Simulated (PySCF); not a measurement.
# RbB⁺ at other levels of theory

Aim: see what other levels and later steps give for RbB⁺.

Computed with PySCF 2.14.0. Level: method and basis as typed in the scripts.

4 further runs of the same task are left out: 1 for a known fault of the program, 3 that didn't finish.

## (1) The starting structure

RbB⁺: 2 atoms, charge 1, spin multiplicity 2.

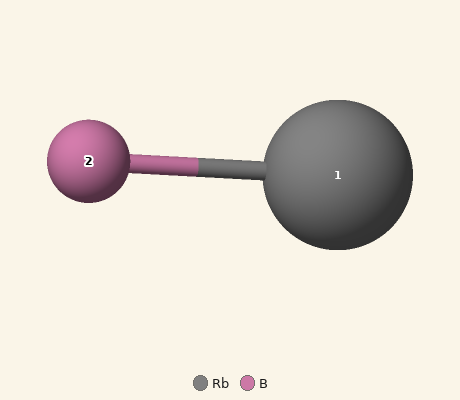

Start geometry, drawn with rubidium grey, boron pink; atoms are numbered from 1 in the order of the file.

## (2) The run that the others are compared with

input.py

```python
from pyscf import gto, dft

mol = gto.M(
    atom='Rb 0 0 0; B 0 0 2.678',
    basis='lanl2dz',
    ecp={'Rb': 'lanl2dz'},
    charge=1,
    spin=1,
    verbose=4,
)
mf = dft.UKS(mol, xc='bp86')
mf.kernel()
mf.stability(internal=True, external=True)
mf.dip_moment()
print('orbital energies (hartree):', [e[max(0, n-3):n+3].round(4) for e, n in zip(mf.mo_energy, mol.nelec)])
```

Launch:

```console
> python input.py
```

Output:

```text
PySCF version 2.14.0

[INPUT] verbose = 4
[INPUT] num. atoms = 2
[INPUT] num. electrons = 13
[INPUT] charge = 1
[INPUT] spin (= nelec alpha-beta = 2S) = 1
[INPUT] symmetry False subgroup None
[INPUT] Mole.unit = angstrom
[INPUT] Symbol           X                Y                Z      unit          X                Y                Z       unit  Magmom
[INPUT]  1 Rb     0.000000000000   0.000000000000   0.000000000000 AA    0.000000000000   0.000000000000   0.000000000000 Bohr   0.0
[INPUT]  2 B      0.000000000000   0.000000000000   2.678000000000 AA    0.000000000000   0.000000000000   5.060686561585 Bohr   0.0

nuclear repulsion = 8.89207411926811
number of shells = 10
number of NR pGTOs = 48
number of NR cGTOs = 21
basis = lanl2dz
ecp = {'Rb': 'lanl2dz'}

******** <class 'pyscf.dft.uks.UKS'> ********
method = UKS
initial guess = minao
damping factor = 0
level_shift factor = 0
DIIS = <class 'pyscf.scf.diis.CDIIS'>
diis_start_cycle = 1
diis_space = 8
diis_damp = 0
SCF conv_tol = 1e-09
SCF conv_tol_grad = None
SCF max_cycles = 50
direct_scf = True
direct_scf_tol = 1e-13
number electrons alpha = 7  beta = 6
XC library pyscf.dft.libxc version 7.0.0
    S. Lehtola, C. Steigemann, M. J.T. Oliveira, and M. A.L. Marques.,  SoftwareX 7, 1–5 (2018)
XC functionals = bp86
    A. D. Becke.,  Phys. Rev. A 38, 3098 (1988)
    J. P. Perdew.,  Phys. Rev. B 33, 8822 (1986)
radial grids:
    Treutler-Ahlrichs [JCP 102, 346 (1995); DOI:10.1063/1.469408] (M4) radial grids

becke partition: Becke, JCP 88, 2547 (1988); DOI:10.1063/1.454033
pruning grids: <function nwchem_prune>
grids dens level: 3
symmetrized grids: False
atomic radii adjust function: <function treutler_atomic_radii_adjust>
small_rho_cutoff = 0
Set gradient conv threshold to 3.16228e-05
tot grids = 35960
init E= -48.6089338460817

[... the frontier-level lines of each cycle are left out ...]

cycle= 1 E= -48.3396362314203  delta_E= 0.269  |g|= 0.0882  |ddm|= 1.02
cycle= 2 E= -48.3493959555673  delta_E= -0.00976  |g|= 0.0424  |ddm|= 0.347
cycle= 3 E= -48.3519736037451  delta_E= -0.00258  |g|= 0.0122  |ddm|= 0.13
cycle= 4 E= -48.352250429466  delta_E= -0.000277  |g|= 0.00277  |ddm|= 0.0355
cycle= 5 E= -48.3522665845331  delta_E= -1.62e-05  |g|= 0.000494  |ddm|= 0.00787
cycle= 6 E= -48.352268018107  delta_E= -1.43e-06  |g|= 0.000227  |ddm|= 0.00273
cycle= 7 E= -48.3522685128091  delta_E= -4.95e-07  |g|= 2.47e-05  |ddm|= 0.00252
cycle= 8 E= -48.3522685172693  delta_E= -4.46e-09  |g|= 1.07e-06  |ddm|= 0.000256
cycle= 9 E= -48.3522685173086  delta_E= -3.93e-11  |g|= 6.11e-07  |ddm|= 3.55e-05
Extra cycle  E= -48.3522685173452  delta_E= -3.66e-11  |g|= 6.11e-07  |ddm|= 3.44e-05
converged SCF energy = -48.3522685173452  <S^2> = 0.75122988  2S+1 = 2.0012295
uhf_internal: lowest eigs of H = [9.64048640e-06 2.41470090e-03 1.67191572e-01]
<class 'pyscf.dft.uks.UKS'> wavefunction is stable in the internal stability analysis

WARN: QR decomposition removed 1 vectors.

uhf_real2complex: lowest eigs of H = [0.01744323 0.0188131  0.15903734]
<class 'pyscf.dft.uks.UKS'> wavefunction is stable in the real -> complex stability analysis
uhf_external: lowest eigs of H = [-0.06749172 -0.02299871 -0.02254615]
<class 'pyscf.dft.uks.UKS'> wavefunction has an UHF/UKS -> GHF/GKS instability

WARN: System has nonzero charge 1; the dipole moment is origin-dependent.
Location of origin: [0. 0. 0.]

Dipole moment(X, Y, Z, Debye):  0.00000, -0.00000,  0.79144
orbital energies (hartree): [array([-0.7929, -0.5355, -0.3318, -0.3144, -0.313 , -0.1846]), array([-0.7941, -0.7927, -0.4996, -0.2998, -0.297 , -0.2608])]
```

It took 3.6 s on 1 thread, shared host.

Base result: E(SCF) = -48.352269 Eh, 9 cycles, ⟨S²⟩ = 0.751, internal stable; real -> complex stable; UHF/UKS -> GHF/GKS unstable.

The bond length is a typed value, not an optimised one. The dipole of an ion depends on the origin.

## (3) Geometry optimisation

Edit 1 changes step after the SCF: stability → optimize.

input.py

```python
from pyscf import gto, dft
from pyscf.geomopt.geometric_solver import optimize

mol = gto.M(
    atom='Rb 0 0 0; B 0 0 2.678',
    basis='lanl2dz',
    ecp={'Rb': 'lanl2dz'},
    charge=1,
    spin=1,
    verbose=4,
)
mf = dft.UKS(mol, xc='bp86')
mf.kernel()
g = mf.nuc_grad_method()
g.grid_response = True
mol_eq = optimize(g.as_scanner(), maxsteps=30)
print('optimised geometry (angstrom)')
print(mol_eq.tostring('raw'))
print('orbital energies (hartree):', [e[max(0, n-3):n+3].round(4) for e, n in zip(mf.mo_energy, mol.nelec)])
```

Launch:

```console
> python input.py
```

Output:

```text
[... 51 set-up lines left out, the same as in an earlier log ...]
init E= -48.6089338460817

[... the frontier-level lines of each cycle are left out ...]

cycle= 1 E= -48.3396362314203  delta_E= 0.269  |g|= 0.0882  |ddm|= 1.02
cycle= 2 E= -48.3493959555673  delta_E= -0.00976  |g|= 0.0424  |ddm|= 0.347
cycle= 3 E= -48.3519736037451  delta_E= -0.00258  |g|= 0.0122  |ddm|= 0.13
cycle= 4 E= -48.352250429466  delta_E= -0.000277  |g|= 0.00277  |ddm|= 0.0355
cycle= 5 E= -48.3522665845331  delta_E= -1.62e-05  |g|= 0.000494  |ddm|= 0.00787
cycle= 6 E= -48.352268018107  delta_E= -1.43e-06  |g|= 0.000227  |ddm|= 0.00273
cycle= 7 E= -48.3522685128091  delta_E= -4.95e-07  |g|= 2.47e-05  |ddm|= 0.00252
cycle= 8 E= -48.3522685172693  delta_E= -4.46e-09  |g|= 1.07e-06  |ddm|= 0.000256
cycle= 9 E= -48.3522685173086  delta_E= -3.93e-11  |g|= 6.11e-07  |ddm|= 3.55e-05
Extra cycle  E= -48.3522685173452  delta_E= -3.66e-11  |g|= 6.11e-07  |ddm|= 3.44e-05
converged SCF energy = -48.3522685173452  <S^2> = 0.75122988  2S+1 = 2.0012295
Create scanner for <class 'pyscf.grad.uks.Gradients'>
Create scanner for <class 'pyscf.dft.uks.UKS'>
input.py

Current date and time:

#|     Arguments passed to driver run_optimizer():      |#
logIni                    <dir>
maxiter                   30
----------------------------------------------------------
Custom engine selected.
Bonds will be generated from interatomic distances less than 1.20 times sum of covalent radii
6 internal coordinates being used (instead of 6 Cartesians)
Internal coordinate system (atoms numbered from 1):
Distance 1-2
Translation-X 1-2
Translation-Y 1-2
Translation-Z 1-2
Rotation-A 1-2
Rotation-B 1-2
Rotation-C 1-2
> ===== Optimization Info: ====
> Job type: Energy minimization
> Maximum number of optimization cycles: 30
> Initial / maximum trust radius (Angstrom): 0.100 / 0.300
> Convergence Criteria:
> Will converge when all 5 criteria are reached:
>  |Delta-E| < 1.00e-06
>  RMS-Grad  < 3.00e-04
>  Max-Grad  < 4.50e-04
>  RMS-Disp  < 1.20e-03
>  Max-Disp  < 1.80e-03
> === End Optimization Info ===

Geometry optimization cycle 1
Cartesian coordinates (Angstrom)
 Atom        New coordinates             dX        dY        dZ
  Rb   0.000000   0.000000   0.000000    0.000000  0.000000  0.000000
   B   0.000000   0.000000   2.678000    0.000000  0.000000  0.000000

WARN: Mole.unit (angstrom) is changed to Bohr

New geometry
   1 Rb     0.000000000000   0.000000000000   0.000000000000 AA    0.000000000000   0.000000000000   0.000000000000 Bohr
   2 B      0.000000000000   0.000000000000   2.678000000000 AA    0.000000000000   0.000000000000   5.060686561585 Bohr

******** <class 'pyscf.scf.hf.UKS_Scanner'> ********
method = UKS_Scanner
initial guess = minao
damping factor = 0
level_shift factor = 0
DIIS = <class 'pyscf.scf.diis.CDIIS'>
diis_start_cycle = 1
diis_space = 8
diis_damp = 0
SCF conv_tol = 1e-09
SCF conv_tol_grad = None
SCF max_cycles = 50
direct_scf = True
direct_scf_tol = 1e-13
number electrons alpha = 7  beta = 6
XC library pyscf.dft.libxc version 7.0.0
    S. Lehtola, C. Steigemann, M. J.T. Oliveira, and M. A.L. Marques.,  SoftwareX 7, 1–5 (2018)
XC functionals = bp86
    A. D. Becke.,  Phys. Rev. A 38, 3098 (1988)
    J. P. Perdew.,  Phys. Rev. B 33, 8822 (1986)
radial grids:
    Treutler-Ahlrichs [JCP 102, 346 (1995); DOI:10.1063/1.469408] (M4) radial grids

becke partition: Becke, JCP 88, 2547 (1988); DOI:10.1063/1.454033
pruning grids: <function nwchem_prune>
grids dens level: 3
symmetrized grids: False
atomic radii adjust function: <function treutler_atomic_radii_adjust>
small_rho_cutoff = 0
Set gradient conv threshold to 3.16228e-05
tot grids = 35960
init E= -48.3522685173452
cycle= 1 E= -48.3522685173819  delta_E= -3.67e-11  |g|= 6.11e-07  |ddm|= 3.44e-05
Extra cycle  E= -48.3522685174185  delta_E= -3.66e-11  |g|= 6.11e-07  |ddm|= 3.44e-05
converged SCF energy = -48.3522685174185  <S^2> = 0.75122988  2S+1 = 2.0012295

******** <class 'pyscf.grad.rhf.Gradients_Scanner'> for <class 'pyscf.scf.hf.UKS_Scanner'> ********
unit = Eh/Bohr
grid_response = True
--------------- UKS_Scanner gradients ---------------
         x                y                z
0 Rb    -0.0000000000    -0.0000000000     0.0328171001
1 B     0.0000000000     0.0000000000    -0.0328171001
----------------------------------------------
cycle 1: E = -48.3522685174  dE = -48.3523  norm(grad) = 0.0464104
Step    0 : Gradient = 3.282e-02/3.282e-02 (rms/max) Energy = -48.3522685174
Hessian Eigenvalues: 3.91312e-02 5.00000e-02 5.00000e-02 ... 5.00000e-02 5.00000e-02 5.00000e-02

Geometry optimization cycle 2
Cartesian coordinates (Angstrom)
 Atom        New coordinates             dX        dY        dZ
  Rb   0.000000   0.000000  -0.100000    0.000000  0.000000 -0.100000
   B  -0.000000  -0.000000   2.778000   -0.000000 -0.000000  0.100000
New geometry
   1 Rb     0.000000000000   0.000000000000  -0.100000000003 AA    0.000000000000   0.000000000000  -0.188972612463 Bohr
   2 B     -0.000000000000  -0.000000000000   2.778000000003 AA   -0.000000000000  -0.000000000000   5.249659174048 Bohr

******** <class 'pyscf.scf.hf.UKS_Scanner'> ********
method = UKS_Scanner
initial guess = minao
damping factor = 0
level_shift factor = 0
DIIS = <class 'pyscf.scf.diis.CDIIS'>
diis_start_cycle = 1
diis_space = 8
diis_damp = 0
SCF conv_tol = 1e-09
SCF conv_tol_grad = None
SCF max_cycles = 50
direct_scf = True
direct_scf_tol = 1e-13
number electrons alpha = 7  beta = 6
XC library pyscf.dft.libxc version 7.0.0
    S. Lehtola, C. Steigemann, M. J.T. Oliveira, and M. A.L. Marques.,  SoftwareX 7, 1–5 (2018)
XC functionals = bp86
    A. D. Becke.,  Phys. Rev. A 38, 3098 (1988)
    J. P. Perdew.,  Phys. Rev. B 33, 8822 (1986)
radial grids:
    Treutler-Ahlrichs [JCP 102, 346 (1995); DOI:10.1063/1.469408] (M4) radial grids

becke partition: Becke, JCP 88, 2547 (1988); DOI:10.1063/1.454033
pruning grids: <function nwchem_prune>
grids dens level: 3
symmetrized grids: False
atomic radii adjust function: <function treutler_atomic_radii_adjust>
small_rho_cutoff = 0
Set gradient conv threshold to 3.16228e-05
tot grids = 35960
init E= -48.3656604885536
cycle= 1 E= -48.3615385033448  delta_E= 0.00412  |g|= 0.00611  |ddm|= 0.0787
cycle= 2 E= -48.3615785839434  delta_E= -4.01e-05  |g|= 0.00302  |ddm|= 0.0263
cycle= 3 E= -48.3615904984572  delta_E= -1.19e-05  |g|= 0.000293  |ddm|= 0.00839
cycle= 4 E= -48.3615906714766  delta_E= -1.73e-07  |g|= 7.7e-05  |ddm|= 0.000861
cycle= 5 E= -48.3615906899498  delta_E= -1.85e-08  |g|= 2.51e-05  |ddm|= 0.000243
cycle= 6 E= -48.3615906961463  delta_E= -6.2e-09  |g|= 6.71e-06  |ddm|= 0.000243
cycle= 7 E= -48.3615906966043  delta_E= -4.58e-10  |g|= 6.48e-07  |ddm|= 9.24e-05
[... 221 lines left out ...]
method = UKS_Scanner
initial guess = minao
damping factor = 0
level_shift factor = 0
DIIS = <class 'pyscf.scf.diis.CDIIS'>
diis_start_cycle = 1
diis_space = 8
diis_damp = 0
SCF conv_tol = 1e-09
SCF conv_tol_grad = None
SCF max_cycles = 50
direct_scf = True
direct_scf_tol = 1e-13
number electrons alpha = 7  beta = 6
XC library pyscf.dft.libxc version 7.0.0
    S. Lehtola, C. Steigemann, M. J.T. Oliveira, and M. A.L. Marques.,  SoftwareX 7, 1–5 (2018)
XC functionals = bp86
    A. D. Becke.,  Phys. Rev. A 38, 3098 (1988)
    J. P. Perdew.,  Phys. Rev. B 33, 8822 (1986)
radial grids:
    Treutler-Ahlrichs [JCP 102, 346 (1995); DOI:10.1063/1.469408] (M4) radial grids

becke partition: Becke, JCP 88, 2547 (1988); DOI:10.1063/1.454033
pruning grids: <function nwchem_prune>
grids dens level: 3
symmetrized grids: False
atomic radii adjust function: <function treutler_atomic_radii_adjust>
small_rho_cutoff = 0
Set gradient conv threshold to 3.16228e-05
tot grids = 35960
init E= -48.3725102675084
cycle= 1 E= -48.372518708244  delta_E= -8.44e-06  |g|= 2.62e-05  |ddm|= 0.000142
cycle= 2 E= -48.3725187082714  delta_E= -2.74e-11  |g|= 2.63e-05  |ddm|= 0.000121
Extra cycle  E= -48.3725187082824  delta_E= -1.1e-11  |g|= 2.67e-05  |ddm|= 0.000122
converged SCF energy = -48.3725187082824  <S^2> = 0.75033867  2S+1 = 2.0003386

******** <class 'pyscf.grad.rhf.Gradients_Scanner'> for <class 'pyscf.scf.hf.UKS_Scanner'> ********
unit = Eh/Bohr
grid_response = True
--------------- UKS_Scanner gradients ---------------
         x                y                z
0 Rb    -0.0000000975     0.0000000664    -0.0000096392
1 B     0.0000000975    -0.0000000664     0.0000096392
----------------------------------------------
cycle 18: E = -48.3725187083  dE = -5.98647e-07  norm(grad) = 1.36329e-05
Step   17 : Displace = 3.023e-03/3.023e-03 (rms/max) Trust = 3.023e-03 (x) Grad = 9.640e-06/9.640e-06 (rms/max) E (change) = -48.3725187083 (+6.017e-07) Quality = -5.632
Not rejecting step - energy change meets convergence criteria
Hessian Eigenvalues: 5.28146e-05 4.99997e-02 5.00000e-02 ... 5.00000e-02 5.00000e-02 5.00000e-02

Geometry optimization cycle 19
Cartesian coordinates (Angstrom)
 Atom        New coordinates             dX        dY        dZ
  Rb  -0.000153   0.000104  -1.691884    0.000010 -0.000007  0.001511
   B   0.000153  -0.000104   4.369884   -0.000010  0.000007 -0.001511
New geometry
   1 Rb    -0.000152526289   0.000103874639  -1.691883606340 AA   -0.000288232913   0.000196294619  -3.197196650624 Bohr
   2 B      0.000152526289  -0.000103874639   4.369883606338 AA    0.000288232913  -0.000196294619   8.257883212206 Bohr

******** <class 'pyscf.scf.hf.UKS_Scanner'> ********
method = UKS_Scanner
initial guess = minao
damping factor = 0
level_shift factor = 0
DIIS = <class 'pyscf.scf.diis.CDIIS'>
diis_start_cycle = 1
diis_space = 8
diis_damp = 0
SCF conv_tol = 1e-09
SCF conv_tol_grad = None
SCF max_cycles = 50
direct_scf = True
direct_scf_tol = 1e-13
number electrons alpha = 7  beta = 6
XC library pyscf.dft.libxc version 7.0.0
    S. Lehtola, C. Steigemann, M. J.T. Oliveira, and M. A.L. Marques.,  SoftwareX 7, 1–5 (2018)
XC functionals = bp86
    A. D. Becke.,  Phys. Rev. A 38, 3098 (1988)
    J. P. Perdew.,  Phys. Rev. B 33, 8822 (1986)
radial grids:
    Treutler-Ahlrichs [JCP 102, 346 (1995); DOI:10.1063/1.469408] (M4) radial grids

becke partition: Becke, JCP 88, 2547 (1988); DOI:10.1063/1.454033
pruning grids: <function nwchem_prune>
grids dens level: 3
symmetrized grids: False
atomic radii adjust function: <function treutler_atomic_radii_adjust>
small_rho_cutoff = 0
Set gradient conv threshold to 3.16228e-05
tot grids = 35960
init E= -48.3725226160394
cycle= 1 E= -48.3725184064388  delta_E= 4.21e-06  |g|= 4e-05  |ddm|= 0.000179
cycle= 2 E= -48.3725184064041  delta_E= 3.47e-11  |g|= 4.04e-05  |ddm|= 0.00018
cycle= 3 E= -48.3725184097161  delta_E= -3.31e-09  |g|= 7.25e-07  |ddm|= 9.06e-05
cycle= 4 E= -48.3725184097489  delta_E= -3.28e-11  |g|= 6.91e-07  |ddm|= 2.65e-05
Extra cycle  E= -48.3725184097986  delta_E= -4.98e-11  |g|= 7.12e-07  |ddm|= 3.93e-05
converged SCF energy = -48.3725184097986  <S^2> = 0.7503389  2S+1 = 2.0003389

******** <class 'pyscf.grad.rhf.Gradients_Scanner'> for <class 'pyscf.scf.hf.UKS_Scanner'> ********
unit = Eh/Bohr
grid_response = True
--------------- UKS_Scanner gradients ---------------
         x                y                z
0 Rb    -0.0000001186     0.0000000808    -0.0000099548
1 B     0.0000001186    -0.0000000808     0.0000099548
----------------------------------------------
cycle 19: E = -48.3725184098  dE = 2.98484e-07  norm(grad) = 1.40796e-05
Step   18 : Displace = 1.511e-03/1.511e-03 (rms/max) Trust = 1.511e-03 (-) Grad = 9.956e-06/9.956e-06 (rms/max) E (change) = -48.3725184098 (+2.985e-07) Quality = -5.507
Not rejecting step - energy change meets convergence criteria
Hessian Eigenvalues: 5.28146e-05 4.99997e-02 5.00000e-02 ... 5.00000e-02 5.00000e-02 5.00000e-02

Geometry optimization cycle 20
Cartesian coordinates (Angstrom)
 Atom        New coordinates             dX        dY        dZ
  Rb  -0.000140   0.000096  -1.691128    0.000012 -0.000008  0.000756
   B   0.000140  -0.000096   4.369128   -0.000012  0.000008 -0.000756
New geometry
   1 Rb    -0.000140319314   0.000095555521  -1.691127972166 AA   -0.000265165074   0.000180573765  -3.195768708985 Bohr
   2 B      0.000140319314  -0.000095555521   4.369127972165 AA    0.000265165074  -0.000180573765   8.256455270567 Bohr

******** <class 'pyscf.scf.hf.UKS_Scanner'> ********
method = UKS_Scanner
initial guess = minao
damping factor = 0
level_shift factor = 0
DIIS = <class 'pyscf.scf.diis.CDIIS'>
diis_start_cycle = 1
diis_space = 8
diis_damp = 0
SCF conv_tol = 1e-09
SCF conv_tol_grad = None
SCF max_cycles = 50
direct_scf = True
direct_scf_tol = 1e-13
number electrons alpha = 7  beta = 6
XC library pyscf.dft.libxc version 7.0.0
    S. Lehtola, C. Steigemann, M. J.T. Oliveira, and M. A.L. Marques.,  SoftwareX 7, 1–5 (2018)
XC functionals = bp86
    A. D. Becke.,  Phys. Rev. A 38, 3098 (1988)
    J. P. Perdew.,  Phys. Rev. B 33, 8822 (1986)
radial grids:
    Treutler-Ahlrichs [JCP 102, 346 (1995); DOI:10.1063/1.469408] (M4) radial grids

becke partition: Becke, JCP 88, 2547 (1988); DOI:10.1063/1.454033
pruning grids: <function nwchem_prune>
grids dens level: 3
symmetrized grids: False
atomic radii adjust function: <function treutler_atomic_radii_adjust>
small_rho_cutoff = 0
Set gradient conv threshold to 3.16228e-05
tot grids = 35960
init E= -48.372520368373
cycle= 1 E= -48.3725182598156  delta_E= 2.11e-06  |g|= 6.6e-06  |ddm|= 5.4e-05
cycle= 2 E= -48.372518259877  delta_E= -6.15e-11  |g|= 6.63e-06  |ddm|= 5.3e-05
Extra cycle  E= -48.3725182599474  delta_E= -7.04e-11  |g|= 6.72e-06  |ddm|= 5.61e-05
converged SCF energy = -48.3725182599474  <S^2> = 0.75033907  2S+1 = 2.000339

******** <class 'pyscf.grad.rhf.Gradients_Scanner'> for <class 'pyscf.scf.hf.UKS_Scanner'> ********
unit = Eh/Bohr
grid_response = True
--------------- UKS_Scanner gradients ---------------
         x                y                z
0 Rb    -0.0000001494     0.0000001019    -0.0000100438
1 B     0.0000001494    -0.0000001019     0.0000100438
----------------------------------------------
cycle 20: E = -48.3725182599  dE = 1.49851e-07  norm(grad) = 1.42064e-05
Step   19 : Displace = 7.556e-04/7.556e-04 (rms/max) Trust = 7.556e-04 (-) Grad = 1.005e-05/1.005e-05 (rms/max) E (change) = -48.3725182599 (+1.499e-07) Quality = -5.310
Hessian Eigenvalues: 5.28146e-05 4.99997e-02 5.00000e-02 ... 5.00000e-02 5.00000e-02 5.00000e-02
Converged! =D

    #| If this code has benefited your research, please support us by citing: |#
    #| Wang, L.-P.; Song, C.C. (2016) "Geometry optimization made simple with |#
    #| translation and rotation coordinates", J. Chem, Phys. 144, 214108.     |#
    #|                                     |#
optimised geometry (angstrom)
Rb         -0.00014032        0.00009556       -1.69112797
B           0.00014032       -0.00009556        4.36912797
orbital energies (hartree): [array([-0.7929, -0.5355, -0.3318, -0.3144, -0.313 , -0.1846]), array([-0.7941, -0.7927, -0.4996, -0.2998, -0.297 , -0.2608])]
```

Run time: 18 s. Hardware: 1 thread, shared host.

Result: at the starting geometry E(SCF) = -48.352269 Eh (no change), 9 cycles, ⟨S²⟩ = 0.751, optimised bond 6.060 Å in 20 steps (a long, weak bond or none); the optimisation lowers the energy by 0.551 eV.

The steps of the relaxation:

```
step  energy from step 1 (hartree)
   1                      0.000000
   2                     -0.009322
   3                     -0.015096
   4                     -0.017376
   5                     -0.018527
   6                     -0.019368
   7                     -0.019681
   8                     -0.019869
   9                     -0.020038
  10                     -0.020150
  11                     -0.020192
  12                     -0.020225
  13                     -0.020251
  14                     -0.020241
  15                     -0.020246
  16                     -0.020248
  17                     -0.020250
  18                     -0.020250
  19                     -0.020250
  20                     -0.020250
```

The bond:

```csv
bond,before (Å),after (Å),change (Å)
Rb1–B2,2.678,6.060,+3.382
```

(Continued in part 2 of 2.)
